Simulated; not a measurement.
System: Li₂S, space group Fm-3m (No. 225).

Input of the run:
```
crystal:
  lattice:
    - [0.0, 2.8445, 2.8445]
    - [2.8445, 0.0, 2.8445]
    - [2.8445, 2.8445, 0.0]
  atoms:
    - { symbol: S, position: [0.0, 0.0, 0.0] }
    - { symbol: Li, position: [0.75, 0.75, 0.75] }
    - { symbol: Li, position: [0.25, 0.25, 0.25] }
hamiltonian:
  xc: pbe
  pseudopotentials: { kind: paw }
kpoints:
  mp_grid: { grid: [6, 6, 6] }
scf:
  occupations: { method: fixed }
phonons:
  method: dfpt
  dielectric: true
  rigid_motions: translations
```

Run as:
```bash
dft run input.yaml --threads 2 --pin off --max-ram 5632MiB --backend cpu --events-out ev --progress --plain --runs-dir out
```

Method: Born effective charges by linear response at the zone centre, in units of the proton charge, Cartesian axes of the given cell; plane-wave DFT, no spin polarisation. Level: PBE.

```tsv
setting	value
k mesh	6×6×6
occupations	fixed
potentials	built-in PAW
wave cutoff	420 eV
density cutoff	1680 eV
program settings	xc grid level 2, xc grid task dfpt_response
```

Describe the result: the mean Born effective charge of each atom. The cases: S; Li 1; Li 2.

The largest in size is that of S, −1.90 e, and the charges add up to 0.00 e. The charges are isotropic.

| atom | mean Born effective charge (e) |
| --- | --- |
| S | −1.895 |
| Li 1 | 0.948 |
| Li 2 | 0.948 |

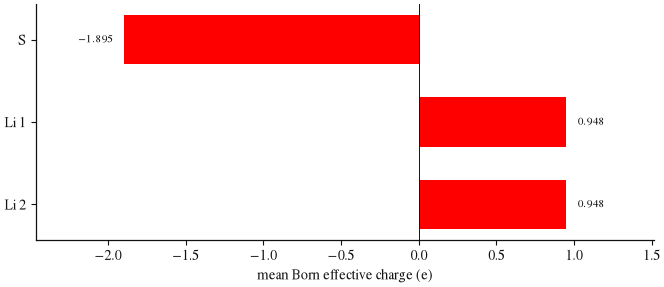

Cost: the PBE phonon run behind this took 15 s of wall time on 2 threads of Intel Xeon Platinum 8259CL (Skylake/Cascade Lake), with a peak memory of 0.47 GiB. The host was shared, and the program was a development build.
